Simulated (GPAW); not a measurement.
# NaF (Villiaumite): what the settings do to the optical spectrum, part 2 of 2

Aim: to see which settings the spectrum of NaF (Villiaumite) depends on, and what each costs.

GPAW 26.7.0; DFT, LDA, plane-wave PAW (GPAW data sets), scalar-relativistic, RPA, optical limit.

So far, electronic dielectric constant ε∞, mean over x, y and z (by symmetry where fewer were run): step 4 (dielectric function, RPA) 1.82.

### Step 7. One more variant (continued)

The Im ε has structure finer than the step of the table below, so its rows give means over 1 eV, whole bins alone (the curve runs from 0 to 25.0 eV). Peaks (eV: height): sound run 7.5: 0.837, 9.2: 0.920, 9.9: 1.01, 10.6: 1.22, 13.5: 1.78, 20.1: 1.21; this run 7.5: 0.859, 10.6: 1.35, 13.4: 2.29, 19.9: 1.23.

The runs together. Im ε against photon energy; means over each step:

| photon energy (eV) | sound run | this run |
| --- | --- | --- |
| 1 | 0.00125 | 0.00133 |
| 2 | 0.00271 | 0.00290 |
| 3 | 0.00476 | 0.00507 |
| 4 | 0.00840 | 0.00888 |
| 5 | 0.0188 | 0.0196 |
| 6 | 0.232 | 0.235 |
| 7 | 0.581 | 0.592 |
| 8 | 0.726 | 0.750 |
| 9 | 0.768 | 0.809 |
| 10 | 0.881 | 0.956 |
| 11 | 0.995 | 1.10 |
| 12 | 0.709 | 0.820 |
| 13 | 0.979 | 1.30 |
| 14 | 1.31 | 1.44 |
| 15 | 0.780 | 0.871 |
| 16 | 0.728 | 0.859 |
| 17 | 0.637 | 0.754 |
| 18 | 0.614 | 0.759 |
| 19 | 0.865 | 1.09 |
| 20 | 1.01 | 1.03 |
| 21 | 0.514 | 0.494 |
| 22 | 0.445 | 0.447 |
| 23 | 0.420 | 0.434 |
| 24 | 0.409 | 0.386 |

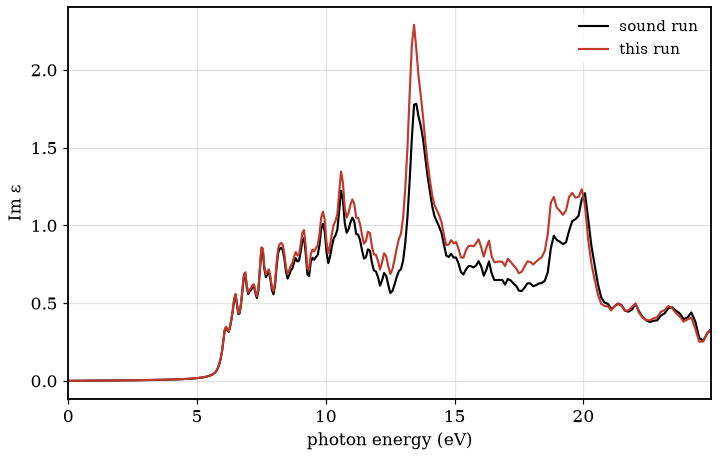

Im ε against photon energy.

### Step 8. Broadening, 0.3 eV

Only the lines' width or shape changes, not the transitions.

The input, df.py:

```python
from gpaw.response.df import DielectricFunction

df = DielectricFunction('full.gpw', frequencies={'type': 'nonlinear', 'domega0': 0.03, 'omega2': 8},
                        ecut=50,
                        eta=0.3,
                        nbands=22,
                        txt='df.txt')
for direction in ['x']:
    df.get_dielectric_function(xc='RPA', direction=direction, filename=f'df_{direction}.csv')
```

Started as:

```sh
OMP_NUM_THREADS=1 python df.py
```

Log:

```text
Using integrator: PointIntegrator
NonLinearFrequencyDescriptor(from 0.000 to 68.379 eV, 503 points)
Nonperiodic BCs:  [False False False]
Using integrator: PointIntegrator
NonLinearFrequencyDescriptor(from 0.000 to 68.379 eV, 503 points)
Nonperiodic BCs:  [False False False]

Calculating chi0 body with:
    Ground state adapter containing:
    Number of spins: 1
    Number of kpoints: 4096
    Number of irreducible kpoints: 145
    Number of completely occupied states: 7
    Number of partially occupied states: 7

    Linear response parametrization:
    q_c: [0.0, 0.0, 0.0]
[...]
Calculating chi0 optical extensions with:
    Ground state adapter containing:
    Number of spins: 1
    Number of kpoints: 4096
    Number of irreducible kpoints: 145
    Number of completely occupied states: 7
    Number of partially occupied states: 7

    Linear response parametrization:
    Number of frequency points: 503
    Planewave cutoff: 50.0
    Number of bands: 22
    Number of planewaves: 15
    Broadening (eta): 0.3
Integrating chi0 head and wings.

Symmetries of q_c:
    Direct symmetries (Uq -> q): 48
    Indirect symmetries (TUq -> q): 0
In total 48 allowed symmetries.

145 groups of equivalent kpoints. 96.4599609375% reduction.

Integral kind: spectral function wings
```

Run time: 4.9 s. Hardware: 1 thread of Arm Neoverse V2, shared host; peak memory 0.2 GiB.

This step gave:

```
electronic dielectric constant ε∞, mean over x, y and z (by symmetry where fewer were run) : 1.824
main peak of Im epsilon, first axis                                                        : 13.57 eV
```

The Im ε has structure finer than the step of the table below, so its rows give means over 2 eV, whole bins alone (the curve runs from 0 to 25.0 eV). Peaks (eV: height): base run 7.5: 0.837, 9.2: 0.920, 9.9: 1.01, 10.6: 1.22, 13.5: 1.78, 20.1: 1.21; broadening, 0.3 eV 10.7: 0.980, 13.6: 1.39, 19.9: 0.983.

The runs together. The Im ε by photon energy; means over each step:

| photon energy (eV) | base run | broadening, 0.3 eV |
| --- | --- | --- |
| 2 | 0.00278 | 0.00832 |
| 4 | 0.00905 | 0.0269 |
| 6 | 0.260 | 0.270 |
| 8 | 0.701 | 0.678 |
| 10 | 0.905 | 0.867 |
| 12 | 0.752 | 0.787 |
| 14 | 1.19 | 1.10 |
| 16 | 0.708 | 0.716 |
| 18 | 0.668 | 0.677 |
| 20 | 0.871 | 0.824 |
| 22 | 0.440 | 0.459 |

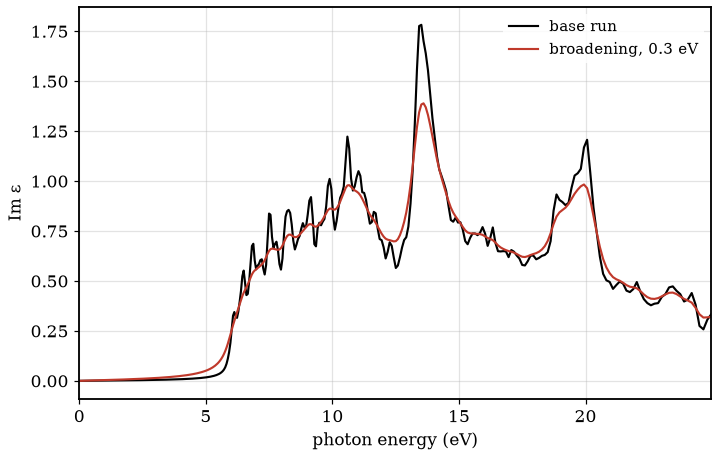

Im ε against photon energy.

ε∞ stays at 1.82 and the main peak goes from 13.5 to 13.6 eV, at about the same cost with the bands' step included (this step alone took 4.9 s, against 4.9 s).

### Step 9. Cost and result

Missteps, static runs and runs along another axis are left out of this table.

Times include the step that made the bands; memory is that of the last step alone.

Times are for 1 thread of Arm Neoverse V2, shared host. The runs compared:

| no. | run | electronic dielectric constant ε∞, mean over x, y and z (by symmetry where fewer were run) | main peak of Im epsilon, first axis (eV) | time | memory (GiB) |
| --- | --- | --- | --- | --- | --- |
| 1 | dielectric function, RPA | 1.824 | 13.47 | 26 s | 0.2 |
| 2 | local-field cutoff, 130 eV | 1.817 | 13.48 | 27 s | 0.29 |
| 3 | tetrahedron sum | 1.822 | 13.48 | 28 s | 0.21 |
| 4 | broadening, 0.3 eV | 1.824 | 13.57 | 26 s | 0.2 |

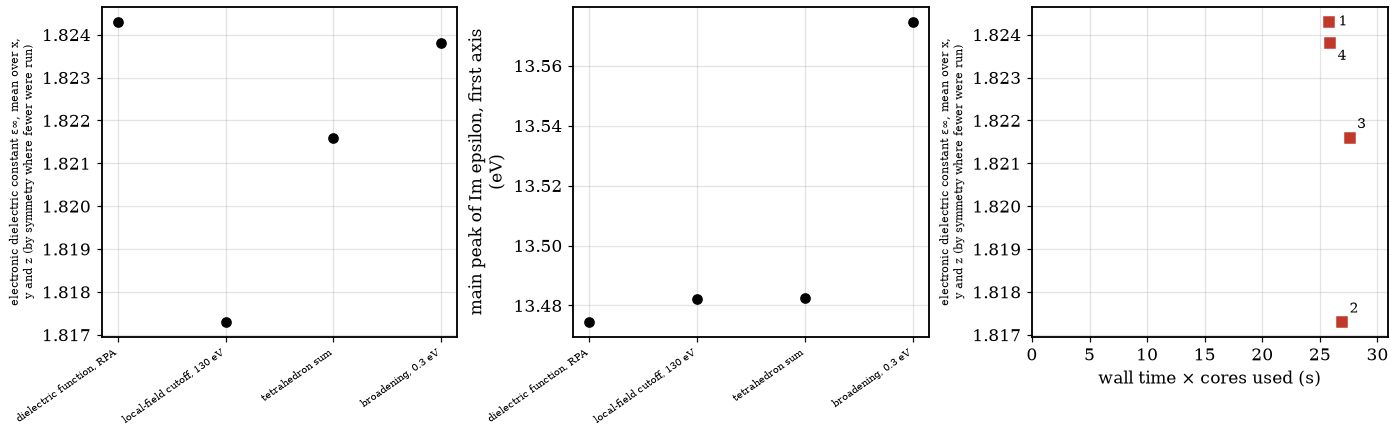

The series as plots; the last panel sets the first result against cost, with the runs numbered as in the table.

### Step 10. Summary of results

```
electronic dielectric constant ε∞, mean over x, y and z (by symmetry where fewer were run) (RPA) : 1.82
main peak of Im epsilon, first axis                                                              : 13.5 eV
centre of weight of the strongest loss peak in the window, first axis                            : 20.7 eV
```

**Reading.** ε∞ changes by under 1 % in “local-field cutoff, 130 eV”, “tetrahedron sum” and “broadening, 0.3 eV”. On the mesh the gap is 5.91 eV and the least direct gap 5.91 eV. Excitons and phonon-assisted transitions are missing; LDA gaps are as a rule too small, which pulls the onset down and ε∞ up. The sum runs over mesh points, so small or evenly spaced maxima can still be ripples of the mesh. In this version of GPAW the matrix elements of the optical limit are incomplete, which can lower ε − 1 by up to a tenth where first-row anions or d states rule, and shift it by more in d metals.

[Machine, clock and banner lines and Python warnings are left out of the logs.]

[Logs are printed without paths, hosts, clocks, repeated set-up lines and the standing remarks that a program may print on its own settings, such as how far it seeks lower states.]

[Hosts, paths, dates, database ids (printed as entryN), source tags and the programs' standing remarks are cut or masked in the printed files.]
